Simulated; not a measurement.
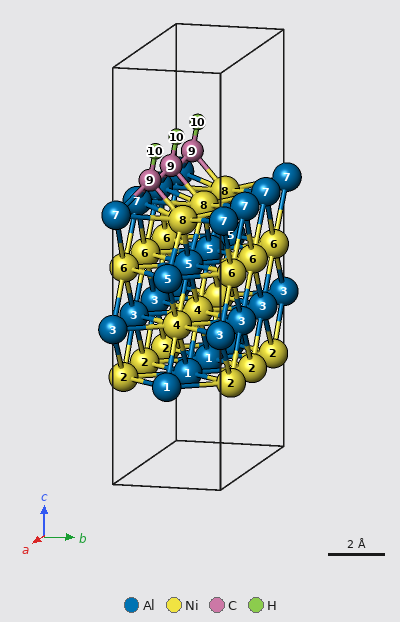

The input geometry (ball-and-stick view of the 3 × 1 repeat of the cell, with the vacuum cut short, seen slightly off an axis; atoms are numbered from 1 in the order of the input). An atom can appear more than once, as a periodic image.

## Single-point calculation of Al$_{4}$Ni$_{4}$HC

System: Al$_{4}$Ni$_{4}$HC (slab, 10 atoms in the cell).
Method: DFT, PBEsol, plane waves, PAW, no spin polarisation.

The structure derives from an entry of the Crystallography Open Database. Figures and captions count atoms from 1; the log counts them from 0 in places.

The input
```yaml
crystal:
  lattice:
    - [2.862165552, 0.0, 0.0]
    - [0.0, 4.0477133414, 0.0]
    - [0.0, 0.0, 26.1715700121]
  atoms:
    - { symbol: Al, position: [0.0, 0.5, 0.3247799041] }
    - { symbol: Ni, position: [0.5, 0.0, 0.3247799041] }
    - { symbol: Al, position: [0.0, 0.0, 0.4021102542] }
    - { symbol: Ni, position: [0.5, 0.5, 0.4021102542] }
    - { symbol: Al, position: [0.0, 0.5092596414, 0.4781561029] }
    - { symbol: Ni, position: [0.5, 0.0070243424, 0.4795163296] }
    - { symbol: Al, position: [0.0, 0.0297365605, 0.5637528488] }
    - { symbol: Ni, position: [0.5, 0.552457376, 0.5511844558] }
    - { symbol: C, position: [0.5, 0.2467429555, 0.604790798] }
    - { symbol: H, position: [0.5, 0.2972345185, 0.6460253014] }
basis:
  ecutwfc: 420
kpoints:
  mp_grid: { grid: [10, 7, 1], shift: [0.5, 0.5, 0.0] }
hamiltonian:
  xc: pbesol
scf:
  occupations: { method: gaussian, width: 0.15 }
output:
  forces: true
  eigenvalues: true
efield:
  axis: 3
  dipole_correction: true
  ramp_width: 0.04
```

Hardware: 2 threads of Arm Neoverse V1, 24 GiB of memory available, shared host.

Run as:
```bash
dft run input.yaml --threads 2 --pin off --max-ram 5120MiB --backend cpu --events-out ev --progress --plain --runs-dir out
```

Log
```
Engine: dft, aarch64-unknown-linux-gnu
Pseudopotentials: kind: paw
Pseudopotential: Al, paw, valence charge 3, recommended cutoff 420 eV (normal), Al.paw
Pseudopotential: Ni, paw, valence charge 18, recommended cutoff 420 eV (normal), Ni.paw
Pseudopotential: C, paw, valence charge 4, recommended cutoff 420 eV (normal), C.paw
Pseudopotential: H, paw, valence charge 1, recommended cutoff 420 eV (normal), H.paw
Functional definition: PBEsol
  exchange = pbesol_x
  correlation = pbesol_c
Crystal: 10 atoms, lattice volume = 303.204 Å³
Basis set: ecut = 420 eV, 5959 PW (Γ), exchange–correlation on 40×60×360 points (8 copies of the dense FFT grid, shifted against one another)
Bands: 55, of which v1, the nominal top of the filled ones, is band 45 counted from 1 (44 counted from 0)
Symmetry: 2 space group operations
Space group: Pm (ITA 6), of the structure as read, at distance tolerance 6.7e-5 Å
k-points: 20 of 70 (time reversal used)
Non-local potential: Al, projectors of the file, l = 0: 2, l = 1: 2, l = 2: 1
Non-local potential: Ni, projectors of the file, l = 0: 3, l = 1: 2, l = 2: 3, l = 3: 1
Non-local potential: C, projectors of the file, l = 0: 2, l = 1: 2, l = 2: 1
Non-local potential: H, projectors of the file, l = 0: 2, l = 1: 1
PAW form: soft (Blöchl's): semilocal exchange-correlation on the pseudo side does not see the compensation charge
PAW frozen core: Al, regenerated for the run's functional, and the local potential with it (the file was generated under x = pbe(κ = 0.804, μ = 0.2195149727645171), c = pbe(β = 0.06672455060314922))
PAW frozen core: Ni, regenerated for the run's functional, and the local potential with it (the file was generated under x = pbe(κ = 0.804, μ = 0.2195149727645171), c = pbe(β = 0.06672455060314922))
PAW frozen core: C, regenerated for the run's functional, and the local potential with it (the file was generated under x = pbe(κ = 0.804, μ = 0.2195149727645171), c = pbe(β = 0.06672455060314922))
PAW one-centre angular grid: Al, 110 points (default); XC on 64 Gauss nodes
PAW one-centre angular grid: Ni, 590 points (default); XC on 64 Gauss nodes
PAW one-centre angular grid: C, 110 points (default); XC on 64 Gauss nodes
PAW one-centre angular grid: H, 110 points (default); XC on 64 Gauss nodes
Initial density: superposition of atomic densities (neutral atoms: chi_scale 0, normalization atom), corrected by the library's trained network
Initial wavefunctions: pseudopotential atomic-orbital guess
Functional: x = pbesol(κ = 0.804, μ = 0.12345679012345678), c = pbesol(β = 0.046)
SCF iter   1: F=—  HF=-25581.795735 eV  |F-HF|=—  |Δ(HF+E_count)|=         —  Δρ=1.22e-2  dr2=5.84e-1  ethr=1.77e-3  p=0.048 e·Å  D=2.85e-2 V/Å  ΔV_dip=-0.75 eV  dr2_dipole=1.28e-1  V_vac-E_F(+/−)=4.06/4.81 eV  ⟨swp⟩=11.1  Hψ=5728  notcnv=0  defer=2
efield: sawtooth ramp at fractional position 0.9654 (placed from the atoms, in the widest stretch of the axis that holds none; the zero of the levels goes with the place), width 0.0400; the density the first Hamiltonian is built on has a dipole p = 0.048 e·Å; the dipole correction subtracts the counter field D = 2.85e-2 V/Å, which shifts the + side's vacuum level by -0.75 eV against the − side's; the planar-averaged density in the ramp window peaks in size at 1.7e-5 e/Å³
preconditioner: auto → LDOS  [metal: Δε(μ)=0.042 eV  Ē_g=6.593 eV  σ=0.150 eV  W_gap=0.16  n_scr=50 (ndim 8)  ℏωp=16.1 eV  f_vac=0.595  D(μ)=3.89/eV (n_scr^D=12)  β→1.0]
SCF iter   2: F=—  HF=-25581.865501 eV  |F-HF|=—  |Δ(HF+E_count)|=   6.98e-2  Δρ=2.12e-2  dr2=8.23e-1  ethr=6.56e-4  p=0.056 e·Å  D=3.37e-2 V/Å  ΔV_dip=-0.88 eV  dr2_dipole=1.06e-2  V_vac-E_F(+/−)=4.20/5.08 eV  ⟨swp⟩=2.1  Hψ=1906  notcnv=0  defer=73
SCF iter   3: F=—  HF=-25581.760232 eV  |F-HF|=—  |Δ(HF+E_count)|=   1.05e-1  Δρ=6.87e-3  dr2=8.29e-2  ethr=6.56e-4  p=0.053 e·Å  D=3.18e-2 V/Å  ΔV_dip=-0.83 eV  dr2_dipole=1.32e-4  V_vac-E_F(+/−)=4.17/5.00 eV  ⟨swp⟩=2.0  Hψ=1489  notcnv=0  defer=73
SCF iter   4: F=—  HF=-25581.750817 eV  |F-HF|=—  |Δ(HF+E_count)|=   9.41e-3  Δρ=1.01e-3  dr2=2.84e-3  ethr=9.32e-5  p=0.051 e·Å  D=3.04e-2 V/Å  ΔV_dip=-0.80 eV  dr2_dipole=8.76e-5  V_vac-E_F(+/−)=4.17/4.97 eV  ⟨swp⟩=2.2  Hψ=1773  notcnv=0  defer=73
SCF iter   5: F=—  HF=-25581.750746 eV  |F-HF|=—  |Δ(HF+E_count)|=   7.12e-5  Δρ=4.25e-4  dr2=3.69e-4  ethr=3.19e-6  p=0.052 e·Å  D=3.08e-2 V/Å  ΔV_dip=-0.81 eV  dr2_dipole=4.15e-6  V_vac-E_F(+/−)=4.17/4.98 eV  ⟨swp⟩=2.6  Hψ=2217  notcnv=0  defer=72
SCF iter   6: F=—  HF=-25581.750816 eV  |F-HF|=—  |Δ(HF+E_count)|=   7.03e-5  Δρ=1.31e-4  dr2=3.39e-5  ethr=4.14e-7  p=0.052 e·Å  D=3.09e-2 V/Å  ΔV_dip=-0.81 eV  dr2_dipole=4.64e-7  V_vac-E_F(+/−)=4.17/4.98 eV  ⟨swp⟩=2.2  Hψ=1592  notcnv=0  defer=72
SCF iter   7: F=—  HF=-25581.750895 eV  |F-HF|=—  |Δ(HF+E_count)|=   7.87e-5  Δρ=5.87e-5  dr2=9.98e-6  ethr=3.81e-8  p=0.052 e·Å  D=3.10e-2 V/Å  ΔV_dip=-0.81 eV  dr2_dipole=1.29e-6  V_vac-E_F(+/−)=4.17/4.98 eV  ⟨swp⟩=2.3  Hψ=1666  notcnv=0  defer=72
SCF iter   8: F=—  HF=-25581.750903 eV  |F-HF|=—  |Δ(HF+E_count)|=   7.70e-6  Δρ=2.91e-5  dr2=2.23e-6  ethr=1.12e-8  p=0.052 e·Å  D=3.10e-2 V/Å  ΔV_dip=-0.81 eV  dr2_dipole=1.43e-7  V_vac-E_F(+/−)=4.17/4.98 eV  ⟨swp⟩=2.2  Hψ=1309  notcnv=0  defer=72
SCF iter   9: F=—  HF=-25581.750905 eV  |F-HF|=—  |Δ(HF+E_count)|=   2.17e-6  Δρ=9.47e-6  dr2=2.60e-7  ethr=2.51e-9  p=0.052 e·Å  D=3.10e-2 V/Å  ΔV_dip=-0.81 eV  dr2_dipole=3.84e-9  V_vac-E_F(+/−)=4.17/4.98 eV  ⟨swp⟩=1.9  Hψ=1354  notcnv=0  defer=72
SCF iter  10: F=-25581.750906 eV  HF=-25581.750906 eV  |F-HF|=8.16e-8  |Δ(HF+E_count)|=   5.32e-7  Δρ=3.76e-6  dr2=4.99e-8  ethr=1.12e-10  p=0.052 e·Å  D=3.10e-2 V/Å  ΔV_dip=-0.81 eV  dr2_dipole=8.22e-10  V_vac-E_F(+/−)=4.17/4.98 eV  ⟨swp⟩=16.4  Hψ=5745  notcnv=0
SCF 1 converged in 10 iterations: F = -25581.750906 eV  dr2 = 4.99e-8
  greatest PAW one-centre occupation: 1.001 electrons in one spin orbital (limit 2), on the Ni atom at site 1 (counted from 0), in its partial waves of l = 1
```

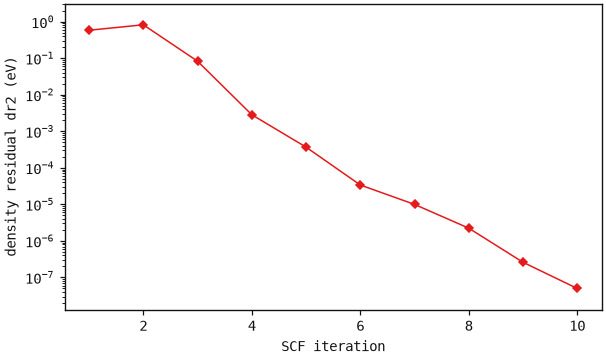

Convergence of the self-consistent field: density residual dr2 against the SCF iteration. The residual falls almost steadily, with no more than small rises.

```
SCF converged after 10 iterations
Free energy (F): -25581.750906 eV
Harris-Foulkes:  -25581.750906 eV  (|F-HF|=8.16e-8)
Internal energy: -25581.703171 eV  (E = F + TS)
E sigma→0 (E₀):  -25581.727038 eV
Entropy (-TS):   -0.047734 eV (-4.773 meV/atom)
Fermi energy:    1.606054 eV
Dipole field:    D = 0.031059 V/Å  (p = 0.052042 e·Å, saw-weighted, corrected)
Work function:   Φ+ = 4.1721 eV   Φ− = 4.9849 eV
Levels:          The Fermi level and band energies are counted from a zero that moves with the ramp; work functions are not
--- Per-component energies (eV) ---
  E_band       = -2396.549849
  E_kinetic    = 1342.015490
  E_local      = -142254.127135  (includes V_loc(G=0)·N_el)
  E_nonlocal   = 2623.106580
  E_hartree    = 69326.899868
  E_xc         = -554.996830
  E_vxc        = -628.479395  (∫ρ·V_xc dr)
  E_paw        = -8305.005595  (= ΣΔE_a)
  E_vpaw       = -2135.415929  (= ΣTr[D̂ρ^β])
  E_aug_tail   = 0.000486  (compensation charges beyond the density's cutoff)
  E_efield     = 0.000808  (sawtooth field / dipole correction)
  E_vefield    = 2.596746  (∫n·V_field dr)
  E_ewald      = 52239.516343
  E_core_change = 0.886812  (= ΣΔE_core)
  E_smearing   = -0.047734  (= −TS)
  E_closure    = 0.000000  (closes the sum)
  Σ components = -25581.750906   (vs F -25581.750906, Δ=0.00e0)
--- Forces (eV/Å), atoms counted from 1 ---
  atom   1  Al    -0.00000000     0.01743245    -0.56683182
  atom   2  Ni     0.00000000    -0.00217246     0.71452800
  atom   3  Al    -0.00000000     0.06130275    -0.46100535
  atom   4  Ni     0.00000000    -0.05879573     0.25816591
  atom   5  Al    -0.00000000    -0.00257996    -0.04531088
  atom   6  Ni     0.00000000    -0.02342395     0.07015788
  atom   7  Al    -0.00000000    -0.10651891    -0.17225326
  atom   8  Ni     0.00000000    -0.07432084     0.08416495
  atom   9  C     -0.00000000     0.16958482     0.11817951
  atom  10  H     -0.00000000     0.01949696     0.00019646
  max |Σ_I F_I| component: 8.62e-6 eV/Å
--- Band table (eV; the first three rows and the last of 20) ---
  k-point 0: bands = ["-101.5118", "-101.5046", "-101.4648", "-100.9980", "-62.2884", "-62.0847", "-62.0757", "-62.0744", "-62.0512", "-62.0248", "-61.9983", "-61.9693", "-61.8563", "-61.6944", "-61.5329", "-61.4257", "-10.9402", "-8.9663", "-7.3634", "-5.7461", "-4.3187", "-2.8700", "-2.2571", "-2.1783", "-1.7948", "-1.6420", "-1.4661", "-1.2473", "-1.1129", "-0.8631", "-0.7126", "-0.5838", "-0.4369", "-0.3979", "-0.3167", "-0.2245", "-0.1118", "-0.0770", "0.0034", "0.1445", "0.3106", "0.4711", "0.6080", "1.0943", "1.7665", "2.5630", "3.0273", "4.1239", "4.5671", "5.1021", "5.4252", "5.5294", "6.1814", "6.2940", "6.7450"]
  k-point 1: bands = ["-101.5118", "-101.5046", "-101.4648", "-100.9980", "-62.2885", "-62.0853", "-62.0757", "-62.0738", "-62.0515", "-62.0248", "-61.9983", "-61.9693", "-61.8562", "-61.6945", "-61.5329", "-61.4257", "-10.8165", "-8.6130", "-7.0607", "-5.5310", "-4.4910", "-3.6476", "-3.0277", "-2.5446", "-2.0437", "-1.6058", "-1.3701", "-1.1558", "-0.9713", "-0.8859", "-0.7694", "-0.6591", "-0.5394", "-0.4533", "-0.3923", "-0.2845", "-0.1377", "-0.0806", "-0.0099", "0.0641", "0.2206", "0.4606", "0.6706", "0.8871", "1.4635", "2.5119", "2.6349", "4.2735", "5.2598", "5.6895", "5.9093", "6.2063", "6.6936", "6.8898", "7.2427"]
  k-point 2: bands = ["-101.5118", "-101.5046", "-101.4648", "-100.9980", "-62.2886", "-62.0859", "-62.0757", "-62.0730", "-62.0519", "-62.0248", "-61.9983", "-61.9694", "-61.8562", "-61.6946", "-61.5329", "-61.4257", "-10.6522", "-7.9155", "-6.4776", "-5.6614", "-5.1522", "-4.3673", "-3.5759", "-2.8025", "-2.1707", "-1.6742", "-1.3022", "-1.1705", "-1.0064", "-0.9097", "-0.8307", "-0.7682", "-0.6333", "-0.5379", "-0.4706", "-0.3778", "-0.2901", "-0.1741", "-0.0573", "0.0339", "0.1895", "0.4805", "0.6794", "0.8719", "1.6972", "1.9892", "2.7174", "3.6694", "5.4037", "6.1339", "6.5179", "7.2686", "7.5483", "7.7557", "8.2372"]
  k-point 19: bands = ["-101.5103", "-101.5031", "-101.4633", "-100.9965", "-62.2866", "-62.0993", "-62.0841", "-62.0708", "-62.0499", "-62.0477", "-61.9963", "-61.9926", "-61.8542", "-61.6926", "-61.5558", "-61.4237", "-9.1071", "-4.4141", "-4.1998", "-4.0283", "-3.8762", "-3.3612", "-2.8335", "-2.5885", "-2.1693", "-1.9003", "-1.7708", "-1.5434", "-1.2991", "-1.1195", "-0.9505", "-0.7637", "-0.5897", "-0.5479", "-0.3378", "-0.2697", "-0.1327", "-0.1032", "0.0732", "0.1794", "0.1912", "0.5634", "0.6298", "0.7691", "1.0602", "1.3694", "1.7019", "2.5953", "3.8788", "3.9305", "4.5107", "5.0667", "5.4827", "5.9325", "6.5920"]
```

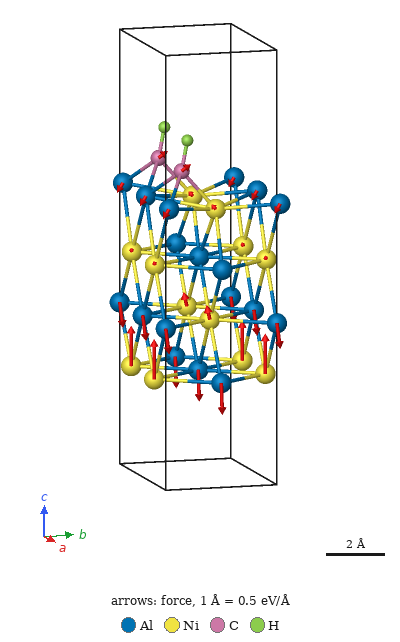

Forces on the atoms as red arrows (ball-and-stick view of the 2 × 1 repeat of the cell, with the vacuum cut short, seen slightly off an axis); the smallest are left out. The largest act on Ni2 (0.71 eV/Å); Al1 (0.57 eV/Å); Al3 (0.47 eV/Å); Ni4 (0.26 eV/Å). Atoms are counted from 1 in the order of the input and aren't labelled in the picture. The geometry is not a stationary point of this energy.

Results in brief

| quantity | value |
| --- | --- |
| outcome | converged |
| electrons treated | 89 |
| free energy | −25581.7509 eV |
| Fermi energy | 1.606 eV |
| gap on the k-point mesh | none (metallic) |
| largest force (length of the vector) | 0.715 eV/Å |
| wall time | 20 s (CPU time 38 s) |
| peak memory | 0.64 GiB |

Settings chosen away from the usual ones: scf.occupations.width set to 0.15 (from 0.1); kpoints.mp_grid.shift set to [0.5, 0.5, 0.0]. The run has no spin polarisation, so a magnetic state may lie lower.
